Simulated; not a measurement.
# SiO2 (quintet): wave-function methods side by side, cc-pVDZ, part 2 of 2

Gaussian basis; cc-pVDZ, core rule «outside noble gas», up to 7 orbitals frozen. Earlier steps stand in the parts before.

### 8 CCSDT(Q) on UHF

Contents of in.yaml:

```yaml
crystal:
  periodic: [false, false, false]
  atoms:
    - {symbol: O, position_ang: [0.000000, -0.345870, 1.455845]}
    - {symbol: O, position_ang: [0.000000, 0.564635, 0.468388]}
    - {symbol: Si, position_ang: [0.000000, -0.124623, -1.096174]}
basis:
  gaussian: {orbitals: cc-pVDZ}
magnetization: {spin_polarized: true, initial_magnetization: 4}
correlation: {method: ccsdt_q, electrons: outside_noble_gas}
```

The run is started by

```console
$ dft run in.yaml --threads 1 --pin off --events-out ev --progress --plain --max-ram 2393MiB
```

The program printed, shortened:

```text
Functional definition: HF
  name "HF"
  cite "Fock, Z. Phys. 61, 126 (1930) doi:10.1007/BF01340294"
  parent pbe
[...]
814 factors; integrals over basis functions are off by at most 1.7e-7 eV
[...]
mean field -11929.95761383 eV, -438.4178558925 hartree, gradient 3.3e-6 eV, S^2 6.015893; 13 other end points of the search recorded, 0 dependent functions left out
determinant -11929.95761383 eV, -438.4178558925 hartree, with singles and doubles -11940.68675949 eV, -438.8121447231 hartree
determinant -11929.60023271 eV, -438.4047223788 hartree, with singles and doubles -11939.98310814 eV, -438.7862860129 hartree
determinant -11928.69432292 eV, -438.3714308079 hartree, with singles and doubles -11940.48269269 eV, -438.8046454066 hartree
determinant -11928.65598535 eV, -438.3700219281 hartree, with singles and doubles -11940.65641140 eV, -438.8110294513 hartree
[...]
determinant -11929.95761383 eV, -438.4178558925 hartree, with singles and doubles -11940.77180294 eV, -438.8152700120 hartree
determinant -11928.69432292 eV, -438.3714308079 hartree, with singles and doubles -11940.64168154 eV, -438.8104881391 hartree
determinant -11928.65598535 eV, -438.3700219281 hartree, with singles and doubles -11940.72697677 eV, -438.8136226809 hartree
7 core orbitals not correlated: weight in the atoms' cores, before any rotation towards them, 1.000 or more for the frozen orbitals, at most 0.000 for the correlated occupied ones
reference -11929.95761383 eV, -438.4178558925 hartree; 10, 6 occupied and 29, 33 virtual orbitals, 814 factors
second order -10.01945745 eV of doubles, -0.00000000 eV of singles
cycle   1  -10.10114215 eV  change   -8.2e-2 eV  update   1.2e-1
[...]
cycle  26  -11.33272241 eV  change   -4.7e-8 eV  update   1.4e-6
perturbative correction -0.09189071 eV, -0.0033769212 hartree
Total energy: -11941.38222694 eV, -438.8377026806 hartree
```

It took 79 s on 1 thread of Arm Neoverse V1, shared host; peak memory 0.69 GiB.

From the report: ⟨S²⟩ of the determinant 6.016 (pure quintet: 6.00); correlation -11.4246 eV; T1 0.102; largest double amplitude 0.14.

### 9 CASSCF and MRCISD+Q, 12 electrons in 10 orbitals

Contents of in.yaml:

```yaml
crystal:
  periodic: [false, false, false]
  atoms:
    - {symbol: O, position_ang: [0.000000, -0.345870, 1.455845]}
    - {symbol: O, position_ang: [0.000000, 0.564635, 0.468388]}
    - {symbol: Si, position_ang: [0.000000, -0.124623, -1.096174]}
basis:
  gaussian: {orbitals: cc-pVDZ}
magnetization: {spin_polarized: false, initial_magnetization: 4}
correlation: {method: fic_mrcisd_q, electrons: outside_noble_gas, active_space: {window: {electrons: 12, orbitals: 10}, shells: [{species: O, l: p, shell: 2}, {species: Si, l: s, shell: 3}, {species: Si, l: p, shell: 3}]}}
```

Launched as before.

The program printed, shortened:

```text
Functional definition: HF
  name "HF"
  cite "Fock, Z. Phys. 61, 126 (1930) doi:10.1007/BF01340294"
  parent pbe
[...]
814 factors; integrals over basis functions are off by at most 1.7e-7 eV
[...]
mean field -11929.75091917 eV, -438.4102600039 hartree, gradient 1.5e-6 eV, S^2 6.000000; 11 other end points of the search recorded, 0 dependent functions left out
reference -11929.75091917 eV, -438.4102600039 hartree; 17, 13 occupied and 29, 33 virtual orbitals, 814 factors
state -11932.16390454 eV, -438.4989355808 hartree
contracted CI cycle   1: correlation 0.00000000 eV, 0.0000000000 hartree, residual 3.14e1 eV
contracted CI cycle   2: correlation -7.80383989 eV, -0.2867858265 hartree, residual 5.25e0 eV
contracted CI cycle   3: correlation -8.07702774 eV, -0.2968252947 hartree, residual 1.24e0 eV
contracted CI cycle   4: correlation -8.09428410 eV, -0.2974594542 hartree, residual 3.57e-1 eV
contracted CI cycle   5: correlation -8.09561092 eV, -0.2975082138 hartree, residual 1.02e-1 eV
contracted CI cycle   6: correlation -8.09571982 eV, -0.2975122160 hartree, residual 3.02e-2 eV
contracted CI cycle   7: correlation -8.09572939 eV, -0.2975125677 hartree, residual 9.31e-3 eV
contracted CI cycle   8: correlation -8.09573033 eV, -0.2975126023 hartree, residual 2.93e-3 eV
contracted CI cycle   9: correlation -8.09573043 eV, -0.2975126057 hartree, residual 8.51e-4 eV
state -11932.16390454 eV, -438.4989355808 hartree; corrected -11940.93679608 eV, -438.8213333981 hartree
Total energy: -11940.93679608 eV, -438.8213333981 hartree
Checks for a lower state left out: starts, orbital_swaps
```

Run time: 12 s. Hardware: 1 thread of Arm Neoverse V1, shared host; peak memory 0.56 GiB.

From the report: 4,746 determinants; active occupations 1.99, 1.98, 1.97, 1.95, 1.02, 1.01, 1.00, 1.00, 0.06, 0.02.

### 10 CASSCF and MRCISD+Q(relaxed), 12 electrons in 10 orbitals

Contents of in.yaml:

```yaml
crystal:
  periodic: [false, false, false]
  atoms:
    - {symbol: O, position_ang: [0.000000, -0.345870, 1.455845]}
    - {symbol: O, position_ang: [0.000000, 0.564635, 0.468388]}
    - {symbol: Si, position_ang: [0.000000, -0.124623, -1.096174]}
basis:
  gaussian: {orbitals: cc-pVDZ}
magnetization: {spin_polarized: false, initial_magnetization: 4}
correlation: {method: fic_mrcisd_q_relaxed, electrons: outside_noble_gas, active_space: {window: {electrons: 12, orbitals: 10}, shells: [{species: O, l: p, shell: 2}, {species: Si, l: s, shell: 3}, {species: Si, l: p, shell: 3}]}}
```

Launched as before.

The program printed, shortened:

```text
Functional definition: HF
  name "HF"
  cite "Fock, Z. Phys. 61, 126 (1930) doi:10.1007/BF01340294"
  parent pbe
[...]
814 factors; integrals over basis functions are off by at most 1.7e-7 eV
[...]
mean field -11929.75091917 eV, -438.4102600039 hartree, gradient 1.5e-6 eV, S^2 6.000000; 11 other end points of the search recorded, 0 dependent functions left out
reference -11929.75091917 eV, -438.4102600039 hartree; 17, 13 occupied and 29, 33 virtual orbitals, 814 factors
state -11932.16390454 eV, -438.4989355808 hartree
contracted CI cycle   1: correlation 0.00000000 eV, 0.0000000000 hartree, residual 3.14e1 eV
contracted CI cycle   2: correlation -7.80383989 eV, -0.2867858265 hartree, residual 5.53e0 eV
contracted CI cycle   3: correlation -8.09725208 eV, -0.2975685254 hartree, residual 2.09e0 eV
[...]
contracted CI cycle   6: correlation -8.15902709 eV, -0.2998387150 hartree, residual 3.36e-1 eV
contracted CI cycle   7: correlation -8.16091506 eV, -0.2999080967 hartree, residual 2.19e-1 eV
contracted CI cycle   8: correlation -8.16156595 eV, -0.2999320166 hartree, residual 1.13e-1 eV
contracted CI cycle   9: correlation -8.16172155 eV, -0.2999377346 hartree, residual 5.22e-2 eV
contracted CI cycle  10: correlation -8.16175630 eV, -0.2999390116 hartree, residual 2.51e-2 eV
contracted CI cycle  11: correlation -8.16176409 eV, -0.2999392982 hartree, residual 1.15e-2 eV
contracted CI cycle  12: correlation -8.16176576 eV, -0.2999393594 hartree, residual 4.76e-3 eV
contracted CI cycle  13: correlation -8.16176603 eV, -0.2999393692 hartree, residual 2.07e-3 eV
contracted CI cycle  14: correlation -8.16176608 eV, -0.2999393711 hartree, residual 8.67e-4 eV
state -11932.16390454 eV, -438.4989355808 hartree; corrected -11941.03330670 eV, -438.8248800983 hartree
Total energy: -11941.03330670 eV, -438.8248800983 hartree
Checks for a lower state left out: starts, orbital_swaps
```

It took 16 s on 1 thread of Arm Neoverse V1, shared host; peak memory 0.57 GiB.

From the report: 4,746 determinants; active occupations 1.99, 1.98, 1.97, 1.95, 1.02, 1.01, 1.00, 1.00, 0.06, 0.02.

### 11 CASSCF and NEVPT2, 12 electrons in 10 orbitals

Contents of in.yaml:

```yaml
crystal:
  periodic: [false, false, false]
  atoms:
    - {symbol: O, position_ang: [0.000000, -0.345870, 1.455845]}
    - {symbol: O, position_ang: [0.000000, 0.564635, 0.468388]}
    - {symbol: Si, position_ang: [0.000000, -0.124623, -1.096174]}
basis:
  gaussian: {orbitals: cc-pVDZ}
magnetization: {spin_polarized: false, initial_magnetization: 4}
correlation: {method: sc_nevpt2, electrons: outside_noble_gas, active_space: {window: {electrons: 12, orbitals: 10}, shells: [{species: O, l: p, shell: 2}, {species: Si, l: s, shell: 3}, {species: Si, l: p, shell: 3}]}}
```

Same command.

The program printed, shortened:

```text
Functional definition: HF
  name "HF"
  cite "Fock, Z. Phys. 61, 126 (1930) doi:10.1007/BF01340294"
  parent pbe
[...]
814 factors; integrals over basis functions are off by at most 1.7e-7 eV
[...]
mean field -11929.75091917 eV, -438.4102600039 hartree, gradient 1.5e-6 eV, S^2 6.000000; 11 other end points of the search recorded, 0 dependent functions left out
reference -11929.75091917 eV, -438.4102600039 hartree; 17, 13 occupied and 29, 33 virtual orbitals, 814 factors
state -11932.16390454 eV, -438.4989355808 hartree
state -11932.16390454 eV, -438.4989355808 hartree; corrected -11939.82900713 eV, -438.7806229051 hartree
Total energy: -11939.82900713 eV, -438.7806229051 hartree
Checks for a lower state left out: starts, orbital_swaps
```

It took 6 s on 1 thread of Arm Neoverse V1, shared host.

From the report: 4,746 determinants; active occupations 1.99, 1.98, 1.97, 1.95, 1.02, 1.01, 1.00, 1.00, 0.06, 0.02.

### 12 How many determinants matter

Natural occupations of the CASSCF valence state about the gap (report; correlated orbitals 3 to 10): 1.974, 1.946, 1.020, 1.006, 1.001, 0.999, 0.058, 0.023. The count of effectively unpaired electrons, Σ n²(2 − n)², is 4.03; a single determinant of this spin has 4.

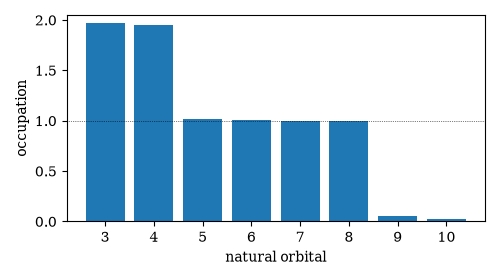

Natural occupations of the CASSCF valence state.

### 13 Misses and costs

No level here is safe as a reference; RCCSDT(Q) serves as a yardstick only. Rows without a time are mean-field rows or come out of runs for another level: lower rungs of the coupled-cluster runs, CASSCF and MRCISD of the multireference runs, or the Hartree-Fock search.

```
                   method  energy from the lowest ROHF (kcal/mol)  from RCCSDT(Q) (kcal/mol)  time
                      ROHF                                   0.00                    +267.82      
                      UHF                                  -4.77                    +263.05      
                     RMP2                                -235.62                     +32.20      
                     UMP2                                -235.82                     +32.00      
                     CISD                                -228.14                     +39.68  28 s
                    RCCSD                                -253.84                     +13.98      
                    UCCSD                                -254.15                     +13.67      
                 RCCSD(T)                                -263.50                      +4.32  11 s
                 UCCSD(T)                                -263.68                      +4.14  12 s
                  BCCD(T)                                -265.01                      +2.81  12 s
                   RCCSDT                                -266.03                      +1.79      
                   UCCSDT                                -266.11                      +1.71      
                RCCSDT(Q)                                -267.82                          0  91 s
                UCCSDT(Q)                                -268.23                      -0.41  79 s
           CASSCF valence                                 -55.65                    +212.17      
           NEVPT2 valence                                -232.41                     +35.41   6 s
           MRCISD valence                                -242.34                     +25.48      
         MRCISD+Q valence                                -257.96                      +9.86  12 s
MRCISD+Q(relaxed) valence                                -260.18                      +7.64  16 s
```

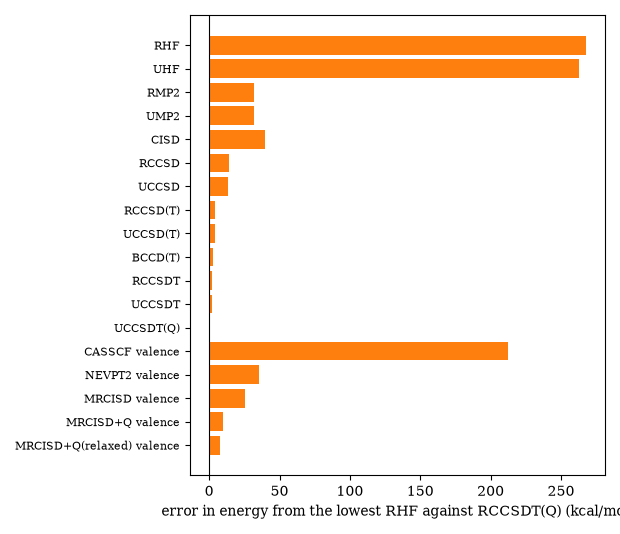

Error of each method against RCCSDT(Q).

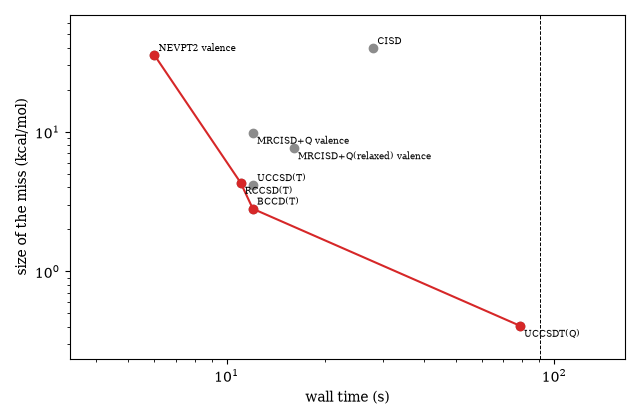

Accuracy for the time spent; red marks the levels that beat every quicker one drawn (of those quicker than the yardstick), and the dashed line is the time of RCCSDT(Q). Times are from a shared host.

### 14 What came out

What follows sums up all 2 parts.

| quantity | value |
| --- | --- |
| RCCSDT(Q) from the ROHF energy | -11.6138 eV |
| RMP2 from RCCSDT(Q) | +32.20 kcal/mol |
| UMP2 from RCCSDT(Q) | +32.00 kcal/mol |
| RCCSD from RCCSDT(Q) | +13.98 kcal/mol |
| RCCSD(T) from RCCSDT(Q) | +4.32 kcal/mol |
| UCCSD(T) from RCCSDT(Q) | +4.14 kcal/mol |
| UCCSDT(Q) from RCCSDT(Q) | -0.41 kcal/mol |
| NEVPT2 valence from RCCSDT(Q) | +35.41 kcal/mol |
| MRCISD+Q valence from RCCSDT(Q) | +9.86 kcal/mol |
| MRCISD+Q(relaxed) valence from RCCSDT(Q) | +7.64 kcal/mol |
| T1 diagnostic | 0.076 |
| effectively unpaired electrons | 4.03 |

In words: RCCSD(T) lands +4.32 kcal/mol from the yardstick (1.6 % of the correlation energy). The occupations are near whole numbers, but T1 = 0.076 shows that the orbitals relax strongly. Warnings: large T1 diagnostic.

With open shells the CI space here admits some higher excitations, so it is larger than plain CISD.
